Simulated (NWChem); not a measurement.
# r2SCAN/def2-TZVPP run of CuF (fluorocopper)

Wanted: energy and gradient of CuF (fluorocopper). 

The calculation is run with NWChem 7.3.0.

8 further runs of the same task are left out: 2 that didn't finish, 6 set aside as unsound or not needed. Runs told in other sessions of the task aren't counted.

**1. The structure to begin with**

CuF has 2 atoms, charge 0, and is taken as a singlet. As SMILES, `[F][Cu]`. Geometry: relaxed at PBE0-D4/def2-TZVP.

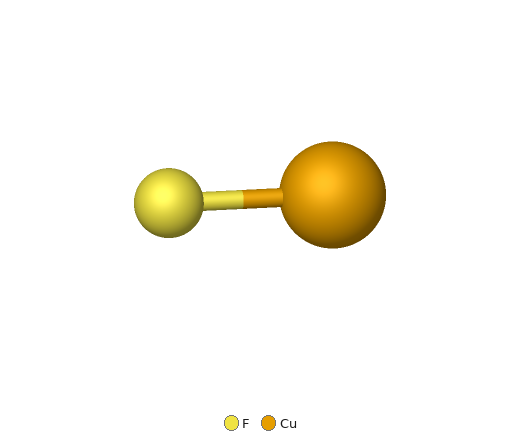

Viewed from a chosen angle; fluorine yellow, copper amber.

**2. Energy and forces at r2SCAN/def2-TZVPP**

cuf.nw reads:

```
start cuf
memory total 2200 mb
geometry units angstroms noautosym nocenter noautoz
   F     0.751010   -0.268940    0.377080
   Cu   -0.751010    0.268940   -0.377080
end
basis "ao basis" spherical bse
   * library def2-TZVPP
end
dft
   xc r2scan
   grid fine
   convergence energy 1e-08
   iterations 100
   mulliken
   print medium
end
task dft gradient
```

Started as:

```bash
nwchem cuf.nw > cuf.out
```

Q: Predict the results. Wanted: total energy; dipole moment; HOMO energy; LUMO energy; HOMO–LUMO gap; largest force on an atom.

**Answer.** As computed:

At r2SCAN/def2-TZVPP:

| quantity | value |
| --- | --- |
| total energy | -1740.34931 Eh |
| dipole moment | 4.90 D |
| HOMO energy | -6.01 eV |
| LUMO energy | -3.73 eV |
| HOMO–LUMO gap | 2.28 eV |
| largest force on an atom | 0.416 eV/Å |

The run may have ended on a state above the lowest. The largest force is 0.42 eV/Å: the shape isn't a stationary point for this species at this level. The SCF solution is unstable: a lower one exists. Experiment gives 5.77 D for the dipole moment (NIST CCCBDB), so the computed value is 0.87 D (15 %) too low.

**Sources of the measured values.**

From NIST CCCBDB, for the gas: dipole moment 5.77 D.

Cost: the NWChem run behind this (2 atoms in its input) took 84 s on one thread of Intel Xeon 6975P-C (Granite Rapids). The host was shared with other jobs.
